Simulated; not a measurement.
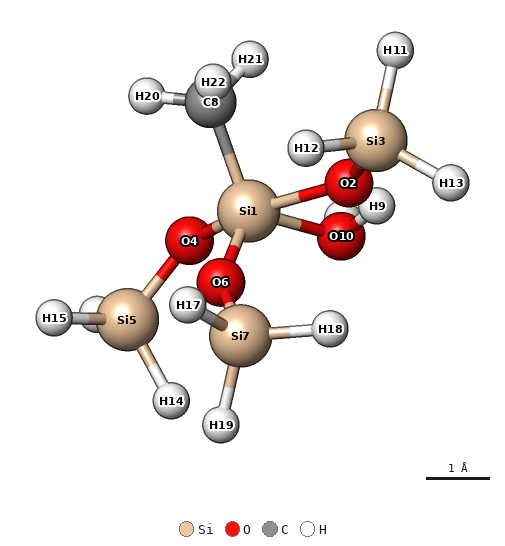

Figure 1. The structure (ball-and-stick view, seen at a tilt; atoms are numbered from 1 in the order of the input). Bond lengths as drawn: C–H 1.09 Å, C–Si 1.86 Å, H–O 0.96 to 1.10 Å, H–Si 1.48 to 1.49 Å and O–Si 1.63 to 1.95 Å.

Single-point calculation of CH14O4Si4

- system: CH14O4Si4
- method: RKS PBE-QIDH (frozen core)/def2-TZVPP

The geometry is a transition state. The reaction was set up to form Si1–O10 and O2–H9 and to break Si1–O2 and H9–O10 (atoms counted from 1 in the order of the input); sticks are drawn by distance alone. The geometry comes from this level: PBE0-D4/def2-TZVP.

**The input**
```yaml
crystal:
  periodic: [false, false, false]
  atoms:
    - {symbol: Si, position_ang: [-0.508504, 0.343098, 0.246597]}
    - {symbol: O, position_ang: [-0.293349, 0.124154, -1.683979]}
    - {symbol: Si, position_ang: [0.800675, 0.411077, -2.860916]}
    - {symbol: O, position_ang: [-1.269208, 0.384204, 1.744028]}
    - {symbol: Si, position_ang: [-1.085602, -0.469526, 3.123205]}
    - {symbol: O, position_ang: [0.636539, -0.773427, 0.571186]}
    - {symbol: Si, position_ang: [1.701874, -1.890610, 0.039061]}
    - {symbol: C, position_ang: [-0.046477, 2.136913, 0.098571]}
    - {symbol: H, position_ang: [-1.555944, -0.162965, -1.452838]}
    - {symbol: O, position_ang: [-2.038909, -0.325583, -0.477205]}
    - {symbol: H, position_ang: [0.524325, 1.707608, -3.539579]}
    - {symbol: H, position_ang: [2.163412, 0.474793, -2.264571]}
    - {symbol: H, position_ang: [0.760199, -0.673819, -3.876245]}
    - {symbol: H, position_ang: [-1.248590, -1.931763, 2.892156]}
    - {symbol: H, position_ang: [0.248876, -0.236490, 3.738604]}
    - {symbol: H, position_ang: [-2.134922, -0.023206, 4.077065]}
    - {symbol: H, position_ang: [3.080401, -1.346338, 0.136863]}
    - {symbol: H, position_ang: [1.427513, -2.272467, -1.371609]}
    - {symbol: H, position_ang: [1.584238, -3.095932, 0.898186]}
    - {symbol: H, position_ang: [0.070490, 2.592064, 1.082455]}
    - {symbol: H, position_ang: [-0.826038, 2.686628, -0.437694]}
    - {symbol: H, position_ang: [0.878617, 2.261468, -0.468303]}
    - {symbol: H, position_ang: [-2.869317, 0.080017, -0.215138]}
basis:
  gaussian: {orbitals: def2-TZVPP}
hamiltonian: {xc: {name: PBE-QIDH}}
```

Run on 4 CPU threads, shared host.

Run as:
```bash
dft run in.yaml --threads 4 --pin off --events-out ev --progress --plain --max-ram 66560MiB --backend cuda --devices 0, --max-vram 37GiB
```

**Log**
```
Functional definition: PBE-QIDH
  name "PBE-QIDH"
  cite "Brémond, Sancho-García, Pérez-Jiménez & Adamo, J. Chem. Phys. 141, 031101 (2014) doi:10.1063/1.4890314"
  cite "Perdew, Burke & Ernzerhof, Phys. Rev. Lett. 77, 3865 (1996) doi:10.1103/PhysRevLett.77.3865"
  parameter a = 3^(-1/3)
  parameter c = 1/3
  exchange = (1 - a)*pbe_x + a*exact_x
  correlation = (1 - c)*pbe_c + c*(mp2_os + mp2_ss)
3018 factors; integrals over basis functions are off by at most 1.0e-3 eV
mean field evaluation 1: about -40914.6193 eV, gradient 7.6e1 eV
mean field evaluation 2: about -40915.0605 eV, gradient 7.7e1 eV
mean field evaluation 4: about -40924.9879 eV, gradient 6.9e0 eV
mean field evaluation 8: about -40925.1134 eV, gradient 7.0e-1 eV
mean field evaluation 16: about -40925.1143 eV, gradient 2.4e-4 eV
mean field -40925.11426803 eV, -1503.9702093114 hartree, gradient 6.9e-6 eV, S^2 0.000000; 0 other end points of the search recorded, 0 dependent functions left out
25 core orbitals not correlated: weight in the atoms' cores, before any rotation towards them, 1.000 or more for the frozen orbitals, at most 0.000 for the correlated occupied ones
reference -40925.11428824 eV, -1503.9702100541 hartree; 29, 29 occupied and 465, 465 virtual orbitals, 3018 factors
second order -50.78933435 eV of doubles, -0.00000000 eV of singles
Total energy: -40942.04406636 eV, -1504.5923679246 hartree
```

**Key numbers**

```json
{"quantity": "outcome", "value": "converged"}
{"quantity": "total energy", "value": "−40942.0441 eV"}
{"quantity": "mean-field energy", "value": "−40925.1143 eV"}
{"quantity": "SCF solution under orbital rotations", "value": "stable"}
{"quantity": "wall time", "value": "7.5 s (CPU time 11 s)"}
{"quantity": "peak memory", "value": "2.8 GiB"}
```

Hardware: one NVIDIA H100 GPU, with 4 threads of AMD EPYC 7R13. The machine and GPU were shared with other jobs. The program was a development build.
